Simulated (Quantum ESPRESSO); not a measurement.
ZrC (Fm-3m), space group Fm-3m: a2F against phonon energy.

Computed with Quantum ESPRESSO 7.5: DFT PBE, scalar-relativistic, plane waves, PseudoDojo 0.4.1 norm-conserving pseudopotentials. Settings: cutoff 1115.7 eV, cold occupations, smearing width 0.2721 eV, n Wannier 10, projections Zr: s;d, C: s;p, frozen window top 2.5 eV over the Fermi level, coarse k mesh 9×9×9, 3×3×3 q-mesh, 9×9×9 k-mesh, fine q mesh 13×13×13, fine mesh 26×26×26, delta width 0.05 eV, window 0.3 eV. The program's warnings: WARNING WARNING WARNING. The last refinement of the mesh moved the resistivity by 14 %, so it is not converged, and no rank of the meshes against a measured value means much. The q mesh of ph.x (3×3×3), the k mesh and smearing of the ground state (9×9×9) and EPW's coarse k mesh (9×9×9) were not varied. Only scattering by harmonic phonons counts; impurities, grain boundaries and thermal expansion are left out, and μ* is typed.

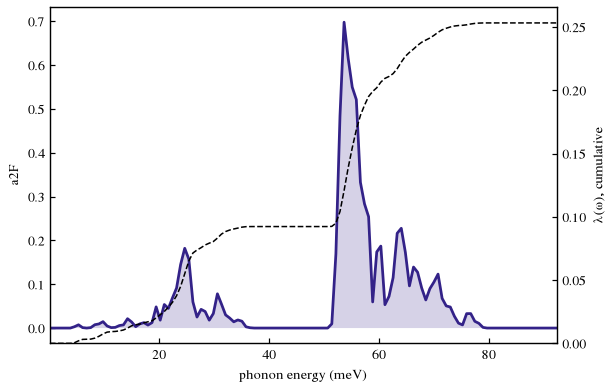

A2F against phonon energy. The dashed line is the running λ.

What are the main numbers here, and why do they look so?

λ = 2∫α²F(ω)/ω dω weights soft modes most: the lower half of the spectrum holds 18 % of the area but 36 % of λ. Twice the integral of α²F/ω over this curve gives λ = 0.25, half of it from below 54.5 meV. Distinct peaks of the a2F stand at 24.7, 53.7, 60.4 and 64.1 meV; the one at 53.7 meV is strongest.

The a2F has structure finer than the step of the table below, so its rows give means over 5 meV, whole bins alone (the curve runs from 0.186 to 92.4 meV). Peaks (meV: height): 24.7: 0.182, 53.7: 0.698, 60.4: 0.187, 64.1: 0.228.

The a2F by phonon energy; means over each step:

| phonon energy (meV) | a2F |
| --- | --- |
| 5 | 0.00176 |
| 10 | 0.00605 |
| 15 | 0.0102 |
| 20 | 0.0332 |
| 25 | 0.105 |
| 30 | 0.0415 |
| 35 | 0.0115 |
| 40 | 0 |
| 45 | 0 |
| 50 | 0.0323 |
| 55 | 0.495 |
| 60 | 0.142 |
| 65 | 0.156 |
| 70 | 0.0867 |
| 75 | 0.0265 |
| 80 | 0.00294 |
| 85 | 0 |

Measured cost of this study's runs, whether or not they are used above (PBE, ZrC, 2 atoms, cutoff 1115.7 eV), all on 8 MPI ranks of Arm Neoverse V1, shared host:

| program | run | k-mesh | q-mesh | fine q-mesh | dense mesh | wall time |
| --- | --- | --- | --- | --- | --- | --- |
| Quantum ESPRESSO's pw.x | cell relaxation | 9×9×9 | – | – | – | 18 s |
| Quantum ESPRESSO's pw.x | SCF | 9×9×9 | – | – | – | 7 s |
| Quantum ESPRESSO's ph.x | phonons by linear response | 9×9×9 | 3×3×3 | – | – | 7.6 min |
| Quantum ESPRESSO's pw.x | bands at fixed density | – | – | – | – | 6.9 s |
| Quantum ESPRESSO's pw.x | states at fixed density | 9×9×9 | – | – | – | 2.1 min |
| Quantum ESPRESSO's epw.x | Wannier functions and couplings on the coarse meshes | 9×9×9 | 3×3×3 | – | – | 16 min |
| Quantum ESPRESSO's epw.x | resistivity from the Boltzmann equation | 9×9×9 | 3×3×3 | 10×10×10 | 20×20×20 | 84 s |
| Quantum ESPRESSO's epw.x | resistivity from the Boltzmann equation | 9×9×9 | 3×3×3 | 13×13×13 | 26×26×26 | 3.5 min |
| Quantum ESPRESSO's epw.x | resistivity from the Boltzmann equation | 9×9×9 | 3×3×3 | 16×16×16 | 32×32×32 | 7 min |
| Quantum ESPRESSO's epw.x | Eliashberg function and coupling | 9×9×9 | 3×3×3 | 13×13×13 | 26×26×26 | 3.7 min |
| Quantum ESPRESSO's epw.x | resistivity from the Boltzmann equation | 9×9×9 | 3×3×3 | 19×19×19 | 38×38×38 | 12 min |

Each time is that of one step. Some steps read the files of earlier runs, which need not all be listed here.

[Hosts, paths, dates, database ids (printed as entryN), source tags and the programs' standing remarks are cut or masked in the printed files.]
